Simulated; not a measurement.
# Br on the F site in MgF₂: how the atoms around it move

Br on the F site in MgF₂, a crystal with space group P4₂/mnm: neutral, in a supercell of 72 atoms. The atoms were relaxed with PBEsol.

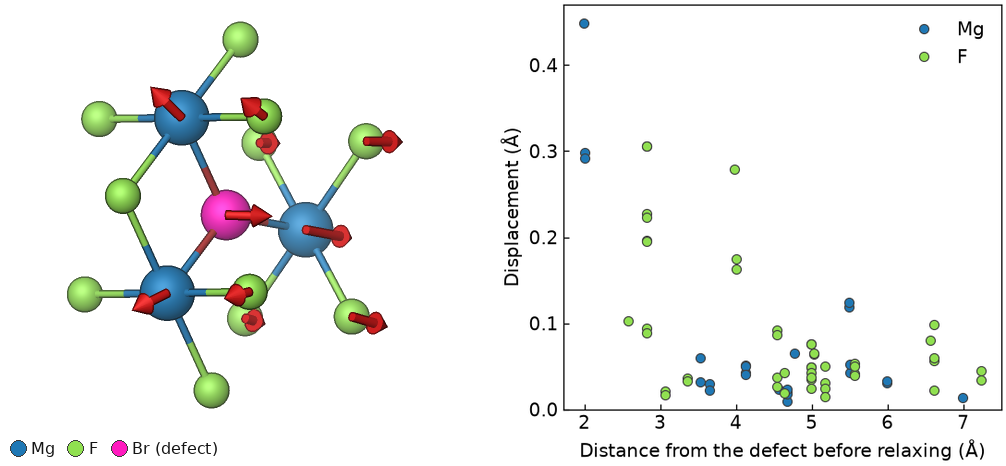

Left: the surroundings of the defect before relaxing, with arrows 3 times as long as the displacements. Right: how far each other atom moves.

The nearest neighbours of the Br atom are three Mg. Their distance from it grows from 2.00 to 2.37 Å on average. They don't all do so alike: afterwards they lie between 2.32 and 2.39 Å away. Br itself leaves the site's centre by 0.28 Å. The largest displacement of another atom is 0.45 Å; beyond 4.6 Å, half the shortest distance between a defect and its periodic image, no atom moves by more than 0.13 Å.

Measured cost: 85 s on 4 threads of Arm Neoverse V1, shared host (relaxation of atoms, PBEsol, Mg24BrF47, 72 atoms, k-mesh 1×1×1, cutoff 420 eV).
